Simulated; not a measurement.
# Energy of Zr3Cd2 along a strain of the cell

System: Zr3Cd2 (P2/m, 5 atoms in the cell).
Method: DFT PBEsol, scalar-relativistic, plane waves, PAW, no spin polarisation.

The 6 runs differ only in the geometry, by a strain of the cell at fixed fractional positions. Against run 3, the strain is εxz = 0.5 η. The structure derives from an entry of the Crystallography Open Database.

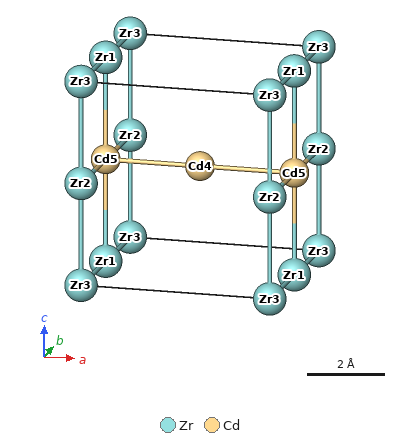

Figure 1. The structure of run 3 (ball-and-stick view of the cell of the calculation, set on other vectors, seen slightly off an axis; atoms are numbered from 1 in the order of the input). An atom can appear more than once, as a periodic image.

### Input of run 3
```yaml
crystal:
  lattice:
    - [5.50173764, 0.0, 0.0]
    - [0.0, 5.50173764, 0.0]
    - [-0.0763611095, 0.0, 5.0907406348]
  atoms:
    - { symbol: Zr, position: [0.0, 0.5, 0.0] }
    - { symbol: Zr, position: [0.5, 0.0, 0.0] }
    - { symbol: Zr, position: [0.0, 0.0, 0.0] }
    - { symbol: Cd, position: [0.5, 0.5, 0.5] }
    - { symbol: Cd, position: [0.5, 0.5, 0.0] }
basis:
  ecutwfc: 420
kpoints:
  mp_grid: { grid: [8, 8, 8] }
hamiltonian:
  xc: pbesol
scf:
  occupations: { method: gaussian, width: 0.1 }
output:
  forces: true
  stress: true
  eigenvalues: true
```

Command:
```bash
dft run input.yaml --threads 1 --pin off --max-ram 2560MiB --backend cpu --events-out ev --progress --plain --runs-dir out
```

Lattice vectors (Å) and fractional positions of run 3:
```
   5.501738    0.000000    0.000000
   0.000000    5.501738    0.000000
  -0.076361    0.000000    5.090741
Zr  0.000000  0.500000  0.000000
Zr  0.500000  0.000000  0.000000
Zr  0.000000  0.000000  0.000000
Cd  0.500000  0.500000  0.500000
Cd  0.500000  0.500000  0.000000
```

Run 2 differs from it as follows:
```diff
-    - [-0.0763611095, 0.0, 5.0907406348]
+    - [-0.152722219, 0.0, 5.0907406348]
```

### Results, with one run withheld

```tsv
run	strain parameter η (%)	free energy per atom, from the lowest run given (meV)	pressure (GPa)
1	−3.0000	0.00	−0.02
2	−1.5000	?	?
3	0.0000	1.85	0.00
4	1.5000	2.08	0.00
5	4.5000	1.15	−0.01
6	6.0000	0.00	−0.02
```

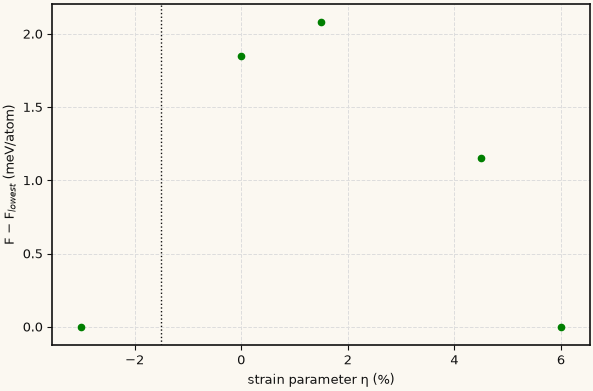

Figure 2. Free energy per atom of the runs given; the dotted line marks run 2.

Estimate the energy of run 2 from the others.

A cubic polynomial in the coordinate, fitted to the 5 runs given, misses them by under 0.01 meV per atom. With x = η − 1.8000, it reads F = 2.0688 − 0.063957 x − 0.10256 x² + 0.00011696 x³ (meV per atom). At run 2 it gives 1.16 meV per atom, and the run itself gives 1.15. The fit has no minimum inside this range.

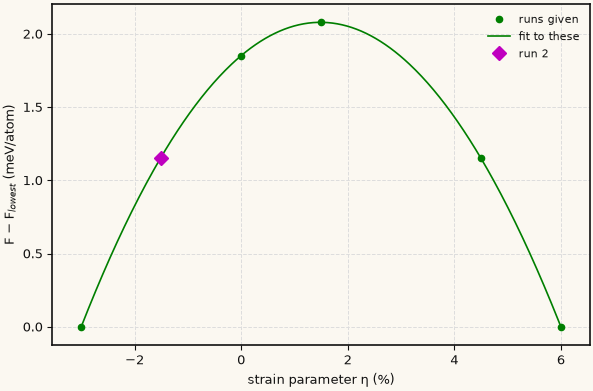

Figure 3. The fit and the withheld run.

### Output, shortened to warnings, some set-up lines, iterations and results (run 2)
```
Basis set: ecut = 420 eV, 3015 PW (Γ), exchange–correlation on 80×80×72 points (8 copies of the dense FFT grid, shifted against one another)
Symmetry: 4 space group operations
k-points: 170 of 512
Initial density: superposition of atomic densities (neutral atoms: chi_scale 0, normalization atom), corrected by the library's trained network
[...]
SCF iter   1: F=—  HF=-28748.093390 eV  |F-HF|=—  |Δ(HF+E_count)|=         —  Δρ=7.97e-3  dr2=2.72e-1  ethr=1.77e-3  ⟨swp⟩=5.7  Hψ=26122  notcnv=0
SCF iter   2: F=—  HF=-28748.042086 eV  |F-HF|=—  |Δ(HF+E_count)|=   5.13e-2  Δρ=4.57e-3  dr2=2.61e-2  ethr=3.59e-4  ⟨swp⟩=2.9  Hψ=14879  notcnv=0  defer=357
SCF iter   3: F=—  HF=-28748.037667 eV  |F-HF|=—  |Δ(HF+E_count)|=   4.42e-3  Δρ=1.96e-3  dr2=6.01e-3  ethr=3.44e-5  ⟨swp⟩=2.0  Hψ=13926  notcnv=0  defer=357
SCF iter   4: F=—  HF=-28748.036472 eV  |F-HF|=—  |Δ(HF+E_count)|=   1.19e-3  Δρ=7.95e-4  dr2=1.06e-3  ethr=7.90e-6  ⟨swp⟩=2.0  Hψ=13481  notcnv=0  defer=357
SCF iter   5: F=—  HF=-28748.036178 eV  |F-HF|=—  |Δ(HF+E_count)|=   2.94e-4  Δρ=1.60e-4  dr2=4.34e-5  ethr=1.39e-6  ⟨swp⟩=2.0  Hψ=10498  notcnv=0  defer=357
SCF iter   6: F=—  HF=-28748.036171 eV  |F-HF|=—  |Δ(HF+E_count)|=   7.45e-6  Δρ=4.20e-5  dr2=2.29e-6  ethr=5.71e-8  ⟨swp⟩=2.0  Hψ=10874  notcnv=0  defer=266
SCF iter   7: F=—  HF=-28748.036171 eV  |F-HF|=—  |Δ(HF+E_count)|=   2.03e-7  Δρ=1.94e-5  dr2=3.86e-7  ethr=3.02e-9  ⟨swp⟩=2.0  Hψ=13769  notcnv=0  defer=266
SCF iter   8: F=-28748.036171 eV  HF=-28748.036171 eV  |F-HF|=1.78e-9  |Δ(HF+E_count)|=   5.33e-8  Δρ=6.36e-6  dr2=3.09e-8  ethr=1.32e-10  ⟨swp⟩=9.4  Hψ=28771  notcnv=0
SCF 1 converged in 8 iterations: F = -28748.036171 eV  dr2 = 3.09e-8
SCF converged after 8 iterations
Free energy (F): -28748.036171 eV
Harris-Foulkes:  -28748.036171 eV  (|F-HF|=1.78e-9)
Internal energy: -28748.006555 eV  (E = F + TS)
E sigma→0 (E₀):  -28748.021363 eV
Entropy (-TS):   -0.029616 eV (-5.923 meV/atom)
Fermi energy:    9.302260 eV
--- Per-component energies (eV) ---
  E_band       = -1463.828976
  E_kinetic    = 2007.956272
  E_local      = -11851.851433  (includes V_loc(G=0)·N_el)
  E_nonlocal   = 320.382504
  E_hartree    = 5193.873024
  E_xc         = -829.159139
  E_vxc        = -1009.188857  (∫ρ·V_xc dr)
  E_paw        = -16725.238783  (= ΣΔE_a)
  E_vpaw       = -1318.869539  (= ΣTr[D̂ρ^β])
  E_aug_tail   = 0.000097  (compensation charges beyond the density's cutoff)
  E_ewald      = -6865.150177
  E_core_change = 1.181081  (= ΣΔE_core)
  E_smearing   = -0.029616  (= −TS)
  E_closure    = -0.000000  (closes the sum)
  Σ components = -28748.036171   (vs F -28748.036171, Δ=0.00e0)
--- Forces (eV/Å), atoms counted from 1 ---
  atom   1  Zr     0.00000000     0.00000000     0.00000000
  atom   2  Zr    -0.00000000     0.00000000    -0.00000000
  atom   3  Zr     0.00000000     0.00000000    -0.00000000
  atom   4  Cd    -0.00000000     0.00000000     0.00000000
  atom   5  Cd     0.00000000     0.00000000    -0.00000000
  max |Σ_I F_I| component: 6.31e-29 eV/Å
--- Stress (GPa, compression-positive) ---
        0.030134       0.000000      -0.321549
        0.000000       0.003855      -0.000000
       -0.321549      -0.000000      -0.055080
  P = ⅓ Tr σ = -0.0070 GPa (-0.070 kbar)
```

Cost: 6 timed runs behind this (PBEsol single point; inputs of 5 atoms) took 8 to 44 s of wall time each (median 42 s), on one thread of AMD EPYC 9R45 (Zen 5) or Intel Xeon Platinum 8488C (Sapphire Rapids). The hosts were shared with other jobs. The program was a development build.
